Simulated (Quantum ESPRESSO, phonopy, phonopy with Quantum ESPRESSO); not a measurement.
# Grüneisen parameters and expansion of AlP (F-43m), part 8 of 8

Aim: how the vibrations of AlP shift with volume, and the expansion that follows.

What experiment has found for this phase:
- heat capacity C_P per formula unit 42 J/mol/K and bulk modulus 86 GPa near room temperature (given in “High-Throughput Prediction of Finite-Temperature Properties using the Quasi-Harmonic Approximation”, 2016, arXiv:1603.06924)

Quantum ESPRESSO 7.5; DFT LDA, scalar-relativistic, plane waves, GBRV ultrasoft pseudopotentials.

So far. Step 24 (Phonons, V/V0 0.97): The time given is that of the 2 pw.x runs on displaced cells behind this step. Step 25 (Ground state at this cell, V/V0 1.05): The run ends at a pressure of -3.97 GPa.

The database entry behind the starting cell differs from later determinations by our own check (0.1 to 0.3 % short, probably kX units), so it need not match the best structure at ambient conditions.

**26. Born charges and dielectric tensor**

In a polar crystal the Born charges and ε∞ give the long-range dipole term that a finite supercell misses. They are those of this k-mesh and were not tested on a denser one; where the gap is small they converge slowly, and the LO modes with them.

File ph.in:

```
phonons
 &inputph
    prefix='x',
    outdir='./tmp',
    fildyn='x.dyn',
    tr2_ph=1.0d-18,
    epsil=.true.,
 /
0.000000000 0.000000000 0.000000000
```

File scf.in:

```
 &control
    calculation='scf',
    prefix='x',
    outdir='./tmp',
    pseudo_dir='./pseudo',
    tprnfor=.true.,
    tstress=.true.,
 /
 &system
    ibrav=0,
    nat=2,
    ntyp=2,
    ecutwfc=40.0,
    ecutrho=240.0,
    occupations='fixed',
    nbnd=6,
 /
 &electrons
    conv_thr=1.0d-12,
    mixing_beta=0.7,
    electron_maxstep=100,
 /
ATOMIC_SPECIES
 Al     26.9815  Al.upf
 P      30.9738  P.upf
CELL_PARAMETERS angstrom
     0.000000000    2.760764445    2.760764445
     2.760764445    0.000000000    2.760764445
     2.760764445    2.760764445    0.000000000
ATOMIC_POSITIONS crystal
 Al     0.000000000   0.000000000   0.000000000
 P      0.250000000   0.250000000   0.250000000
K_POINTS automatic
 8 8 8 0 0 0
```

On the command line:

```
$ OMP_NUM_THREADS=1 mpirun -n 8 ph.x -nk 8 -in ph.in > ph.out
```

The program printed:

```text
[banner, memory and clock lines left out]
Program PHONON v.7.5

     ./tmp/x.save/

     IMPORTANT: XC functional enforced from input :
     Exchange-correlation= PZ
                           (   1   1   0   0   0   0   0)
     Any further DFT definition will be discarded
     Please, verify this is what you really want

     G-vector sticks info

     Reading collected, re-writing distributed wavefunctions in ./tmp/

     Number and degeneracy of irreps per q-point
       N         xq(1)         xq(2)         xq(3)   N irreps
[...]
freq (    1) =      -0.142338 [THz] =      -4.747879 [cm-1]
     freq (    2) =      -0.142338 [THz] =      -4.747879 [cm-1]
     freq (    3) =      -0.142338 [THz] =      -4.747879 [cm-1]
     freq (    4) =      12.472219 [THz] =     416.028453 [cm-1]
     freq (    5) =      12.472219 [THz] =     416.028453 [cm-1]
     freq (    6) =      12.472219 [THz] =     416.028453 [cm-1]
 **************************************************************************

     Mode symmetry, T_d (-43m)  point group:

     freq (   1-   3) =         -4.7  [cm-1]   --> T_2  G_15 P_4   I+R
     freq (   4-   6) =        416.0  [cm-1]   --> T_2  G_15 P_4   I+R
```

Elapsed: 14 s, on 8 MPI ranks of Arm Neoverse V2, shared host; 1.9 min of CPU time.

ε∞:

```
8.74 0.00 0.00
0.00 8.74 0.00
0.00 0.00 8.74
```

The Born charges sum to zero within 0.052 e; the rest is removed before use. Acoustic frequencies in this log differ from zero by the error of the sum rule, which ph.x does not impose.

**27. Forces on a displaced cell**

One atom (for the harmonic constants) or a pair of atoms (for the cubic ones) is moved by a few hundredths of an ångström; the forces on all atoms give a column of force constants. The threshold is tight because the forces are small.

System of this step: AlP. The cell holds 54 atoms: 27 Al and 27 P. Cell: a = 11.713 Å, b = 11.713 Å, c = 11.713 Å, α = 60.0°, β = 60.0°, γ = 60.0°. It derives from AlP, repeated 3×3×3.

File disp-00001.in:

```
 &control
    calculation='scf',
    prefix='x',
    outdir='./tmp',
    pseudo_dir='./pseudo',
    tprnfor=.true.,
    disk_io='none',
 /
 &system
    ibrav=0,
    nat=54,
    ntyp=2,
    ecutwfc=40.0,
    ecutrho=240.0,
    occupations='fixed',
    nbnd=110,
 /
 &electrons
    conv_thr=1.0d-11,
    mixing_beta=0.7,
    electron_maxstep=100,
 /
ATOMIC_SPECIES
 Al     26.9815  Al.upf
 P      30.9738  P.upf
CELL_PARAMETERS angstrom
     0.000000000    8.282293334    8.282293334
     8.282293334    0.000000000    8.282293334
     8.282293334    8.282293334    0.000000000
ATOMIC_POSITIONS crystal
 Al     0.001707514   0.000000000   0.000000000
 Al     0.333333333   0.000000000   0.000000000
 Al     0.666666667   0.000000000   0.000000000
 Al     0.000000000   0.333333333   0.000000000
 Al     0.333333333   0.333333333   0.000000000
 Al     0.666666667   0.333333333   0.000000000
 Al     0.000000000   0.666666667   0.000000000
 Al     0.333333333   0.666666667   0.000000000
 Al     0.666666667   0.666666667   0.000000000
 Al     0.000000000   0.000000000   0.333333333
 Al     0.333333333   0.000000000   0.333333333
 Al     0.666666667   0.000000000   0.333333333
 Al     0.000000000   0.333333333   0.333333333
 Al     0.333333333   0.333333333   0.333333333
 Al     0.666666667   0.333333333   0.333333333
 Al     0.000000000   0.666666667   0.333333333
 Al     0.333333333   0.666666667   0.333333333
 Al     0.666666667   0.666666667   0.333333333
 Al     0.000000000   0.000000000   0.666666667
 Al     0.333333333   0.000000000   0.666666667
 Al     0.666666667   0.000000000   0.666666667
 Al     0.000000000   0.333333333   0.666666667
 Al     0.333333333   0.333333333   0.666666667
 Al     0.666666667   0.333333333   0.666666667
 Al     0.000000000   0.666666667   0.666666667
 Al     0.333333333   0.666666667   0.666666667
 Al     0.666666667   0.666666667   0.666666667
 P      0.083333333   0.083333333   0.083333333
 P      0.416666667   0.083333333   0.083333333
 P      0.750000000   0.083333333   0.083333333
 P      0.083333333   0.416666667   0.083333333
 P      0.416666667   0.416666667   0.083333333
 P      0.750000000   0.416666667   0.083333333
 P      0.083333333   0.750000000   0.083333333
 P      0.416666667   0.750000000   0.083333333
 P      0.750000000   0.750000000   0.083333333
 P      0.083333333   0.083333333   0.416666667
 P      0.416666667   0.083333333   0.416666667
 P      0.750000000   0.083333333   0.416666667
 P      0.083333333   0.416666667   0.416666667
 P      0.416666667   0.416666667   0.416666667
 P      0.750000000   0.416666667   0.416666667
 P      0.083333333   0.750000000   0.416666667
 P      0.416666667   0.750000000   0.416666667
 P      0.750000000   0.750000000   0.416666667
 P      0.083333333   0.083333333   0.750000000
 P      0.416666667   0.083333333   0.750000000
 P      0.750000000   0.083333333   0.750000000
 P      0.083333333   0.416666667   0.750000000
 P      0.416666667   0.416666667   0.750000000
 P      0.750000000   0.416666667   0.750000000
 P      0.083333333   0.750000000   0.750000000
 P      0.416666667   0.750000000   0.750000000
 P      0.750000000   0.750000000   0.750000000
K_POINTS automatic
 2 2 2 0 0 0
```

On the command line:

```
$ OMP_NUM_THREADS=1 mpirun -n 4 pw.x -nk 4 -in disp-00001.in > disp-00001.out
```

The program printed:

```text
[banner, memory and clock lines left out]
Program PWSCF v.7.5

     Message from routine setup:
     using ibrav=0 with symmetry is DISCOURAGED, use correct ibrav instead

     G-vector sticks info

     bravais-lattice index     =            0
     lattice parameter (alat)  =      22.1342  a.u.
     unit-cell volume          =    7667.9350 (a.u.)^3
     number of atoms/cell      =           54
     number of atomic types    =            2
     number of electrons       =       216.00
[...]
atom    1 type  1   force =    -0.00020214   -0.00548054   -0.00548054
     atom    2 type  1   force =    -0.00017028    0.00038426    0.00038426
     atom    3 type  1   force =     0.00017391    0.00037897    0.00037897
[...]
atom   53 type  2   force =     0.00003468    0.00000864    0.00000864
     atom   54 type  2   force =     0.00000023   -0.00001088   -0.00001088

     Total force =     0.009398     Total SCF correction =     0.000004
     Message from routine punch:
     Nothing written, as per user request (disk_io='none')
[key lines of the parts left out:]
!    total energy              =    -601.85242511 Ry
convergence has been achieved in  16 iterations
```

The job ended after 10 min (4 MPI ranks).

**28. Lattice dynamics at this volume, V/V0 1.05**

This step: DFT LDA, scalar-relativistic, plane waves, GBRV ultrasoft pseudopotentials (phonopy with Quantum ESPRESSO 4.10.0 / 7.5).

Elapsed: 10 min, on 8 threads.

No mode is imaginary beyond numerical noise along the path. The highest zone-centre mode (no LO–TO term) moved by -5.8 % for a volume change of +5.0 %.

The time given is that of the 2 pw.x runs on displaced cells behind this step.

**29. Mode Grüneisen parameters**

This step: DFT LDA, scalar-relativistic, plane waves, GBRV ultrasoft pseudopotentials (phonopy 4.10.0).

This step gave:

- share of modes with a negative Grüneisen parameter: 0.333

Mean Grüneisen, by row:

```
T (K)  heat-capacity-weighted mean  root mean square
   50                       -0.862             1.039
  100                       -0.364             1.056
  200                        0.242             1.146
  300                        0.402             1.174
  500                        0.488              1.19
  800                        0.518             1.195
```

Mean mode Grueneisen parameter against wavenumber:

```
wavenumber (cm⁻¹)  mean mode Grueneisen parameter
                8                               -
               58                          -0.588
              107                           -1.05
              173                          -0.478
              222                           0.917
              271                            0.88
              320                           0.913
              386                            1.28
              436                            1.39
              485                            1.03
```

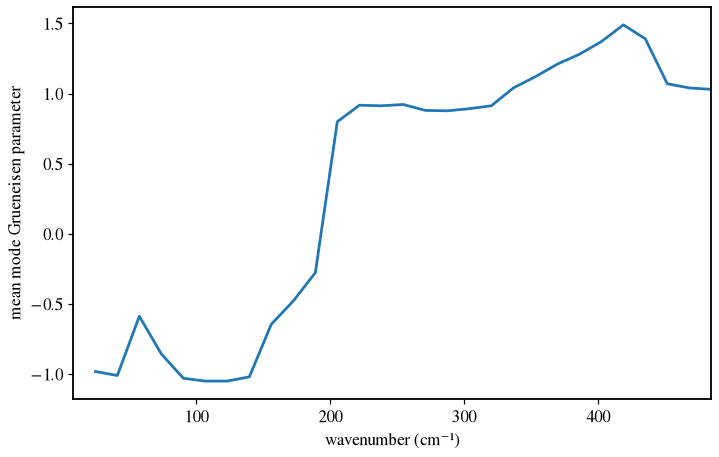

Mean mode Grueneisen parameter, plotted against wavenumber.

Volume series, by row:

```
 V/V0  V (Å³/atom)  pressure (GPa)  E - E0 (meV/atom)  gap (eV)  zero-point energy (meV/atom)  lowest on the path (cm⁻¹)  highest at Gamma without the LO-TO term (cm⁻¹)
 0.97        19.44           2.919              5.419     1.354                         58.12                          0                                           458.3
0.985        19.74           1.403              1.319     1.385                         57.29                          0                                           449.9
    1        20.04          -0.001                  0     1.415                         56.47                          0                                           441.8
1.015        20.34            -1.3              1.215     1.443                         55.65                          0                                           433.8
 1.03        20.64          -2.504              4.738      1.47                         54.85                          0                                           426.2
 1.05        21.04           -3.97              12.83     1.505                         53.78                          0                                           416.2
```

The optical frequency at Gamma without the LO-TO term, mode 4 by V/V0:

```
  V/V0  optical frequency at Gamma without the LO-TO term, mode 4 (cm⁻¹)
0.9700                                                               458
0.9850                                                               450
1.0000                                                               442
1.0150                                                               434
1.0300                                                               426
1.0500                                                               416
```

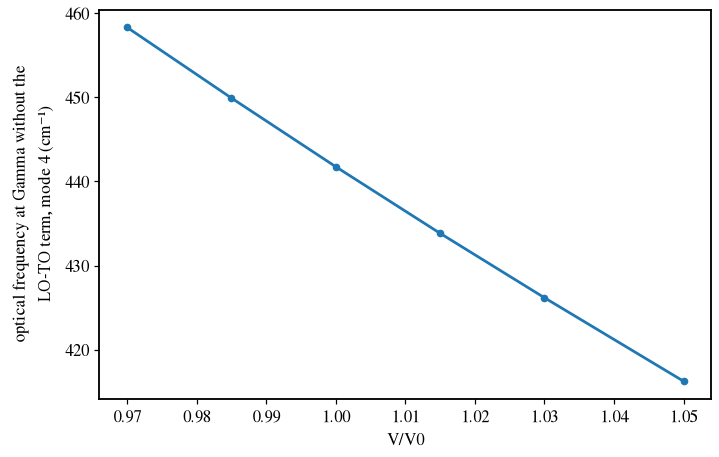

Optical frequency at Gamma without the LO-TO term, mode 4 against V/V0.

Grüneisen at points, by row:

```
point  branch  frequency (cm⁻¹)  mode Grüneisen parameter
    Γ       4             441.8                      1.21
    Γ       6               494                      1.03
    X       1             140.7                     -1.58
    X       3             360.2                      1.09
    X       4             407.6                      0.94
    X       5             408.4                      1.72
    U       1             139.3                     -1.42
    U       2             188.5                     -0.63
    U       3             330.8                      1.14
    U       4             374.3                      1.19
    U       5             412.8                      1.64
    U       6             433.6                       1.5
    K       1             139.3                     -1.42
    K       2             188.5                     -0.63
    K       3             330.8                      1.14
    K       4             374.3                      1.19
    K       5             412.8                      1.64
    K       6             433.6                       1.5
    L       1               106                     -1.56
    L       3             337.7                      0.45
    L       4             400.5                      1.51
    L       5             425.5                      1.45
    W       1             171.9                     -0.59
    W       2             173.7                     -0.91
    W       3             327.7                       1.2
    W       4               368                      1.06
    W       5             422.7                       1.6
    W       6             424.7                      1.61
```

**30. Quasi-harmonic fit by phonopy**

This step gave:

| Property | Result |
| --- | --- |
| volume expansion coefficient at 300 K | 8.06 1e-6/K |
| isothermal bulk modulus at 300 K | 86.85 GPa |
| C_P at 300 K | 20.59 J/mol-atom/K |
| Grüneisen parameter at 300 K | 0.413 |

Energy (each curve on its own zero) against volume; values in meV/atom:

```
volume (Å³/atom)  static  F at 0 K  F at 300 K  F at 900 K
          19.439    5.42      7.52        7.67        10.3
          19.739    1.32      2.58        2.75        4.52
          20.040       0      0.44        0.55         1.3
          20.341    1.22      0.83        0.85        0.48
          20.641    4.74      3.56        3.46        1.94
          21.042    12.8      10.6        10.2        6.95
```

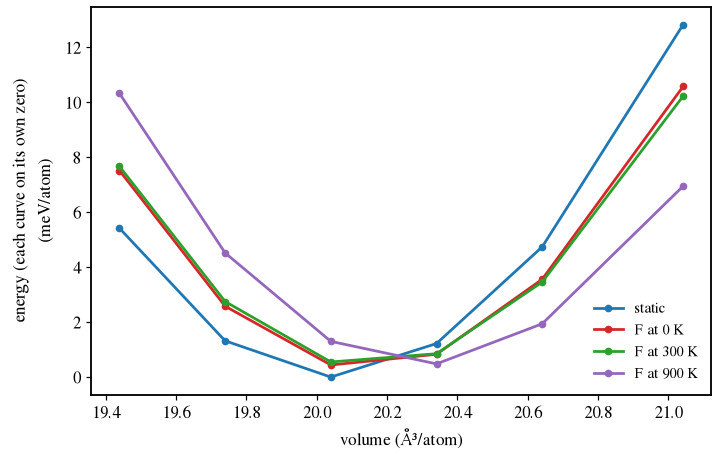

Energy (each curve on its own zero) against volume.

Phonopy-qha, vinet fit of F(V) at each temperature; no electronic free energy. Qha vinet, by row:

```
T (K)  fitted volume (Å³/atom)  alpha_V (1e-6/K)  B_T (GPa)  C_P (J/mol-atom/K)  Grueneisen
  100                    20.14             -2.55      88.44                8.45     -0.3219
  150                    20.14              0.71      88.15               13.26     0.05681
  200                    20.14              3.98      87.75               16.76      0.2525
  250                    20.14              6.38      87.31               19.07      0.3546
  300                    20.15              8.06      86.85               20.59       0.413
  350                    20.16              9.26      86.36               21.63      0.4495
  400                    20.17             10.14      85.87               22.35      0.4741
  450                    20.18             10.81      85.37               22.88      0.4915
  500                    20.19             11.34      84.86               23.27      0.5046
  550                     20.2             11.78      84.35               23.57      0.5148
  600                    20.22             12.15      83.84               23.81      0.5231
  650                    20.23             12.47      83.32               23.99        0.53
  700                    20.24             12.76       82.8               24.15      0.5359
  750                    20.25             13.02      82.28               24.28      0.5411
  800                    20.27             13.26      81.76               24.38      0.5458
  850                    20.28             13.48      81.23               24.48      0.5501
```

Volume expansion coefficient, phonopy-qha, Vinet against temperature:

```
temperature (K)  volume expansion coefficient, phonopy-qha, Vinet (1e-6/K)
             75                                                      -3.07
            125                                                      -1.08
            200                                                       3.98
            250                                                       6.38
            325                                                       8.71
            375                                                       9.73
            450                                                       10.8
            500                                                       11.3
            575                                                       12.0
            625                                                       12.3
            700                                                       12.8
            750                                                       13.0
            825                                                       13.4
            875                                                       13.6
```

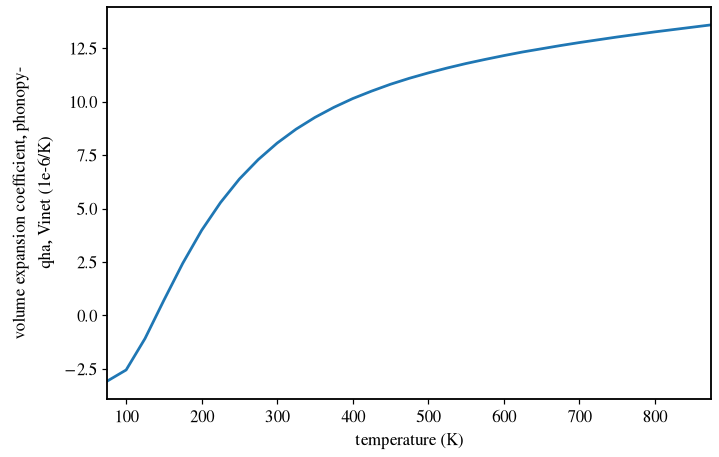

Volume expansion coefficient, phonopy-qha, Vinet against temperature.

The fit gives a volume expansion of 8.06 × 10⁻⁶/K at 300 K.

**31. Outcome**

```json
{
 "volume expansion coefficient at 300 K": "8.06 1e-6/K",
 "isothermal bulk modulus at 300 K": "86.85 GPa",
 "C_P at 300 K": "20.59 J/mol-atom/K",
 "Grüneisen parameter at 300 K": "0.413",
 "mean mode Grüneisen parameter at 300 K": "0.402"
}
```

What this shows: Near room temperature AlP expands by 8.06 × 10⁻⁶/K in volume by LDA, with C_P = 20.6 J/(mol K) per mole of atoms and B_T = 86.8 GPa. At low temperature the volume shrinks on warming, because modes with negative Grüneisen parameters outweigh the rest; the coefficient turns positive near 140 K. C_P at room temperature is 83 % of the classical 3R an atom, so the stiffest modes are still partly frozen out. A measured bulk modulus near room temperature is 86 GPa (arXiv:1603.06924); the calculated 86.8 GPa differs by +1 %. The table does not say whether its value is isothermal or adiabatic. A measured heat capacity per formula unit near room temperature is 42 J/mol/K (arXiv:1603.06924); the calculated 41.2 J/mol/K differs by -2 %. The heat-capacity-weighted Grüneisen parameter goes from -0.862 at 50 K to 0.518 at 800 K; 33 % of the modes stiffen on expansion. Weighting γ by the density of states and each mode's heat capacity at 300 K, the lowest third of the frequency range (cuts at 170 and 330 cm⁻¹) pulls the cell inward, while the rest pushes it outward. Among the labelled points γ is largest for branch 5 at X (408 cm⁻¹, 1.7) and most negative for branch 1 at X (141 cm⁻¹, -1.6). The supercell is 9.6 Å across at its narrowest and was not tested against a larger one: only its own wavevectors are exact, and acoustic branches between them, with the entropy at low temperature, can be off.

[Logs are printed without paths, hosts, clocks, repeated set-up lines and the standing remarks that a program may print on its own settings, such as how far it seeks lower states.]

[Hosts, paths, dates, database ids (printed as entryN), source tags and the programs' standing remarks are cut or masked in the printed files.]

[A step with changed settings may run another functional than the one named; its input shows which.]

[Of the runs on displaced cells, only some may be shown.]
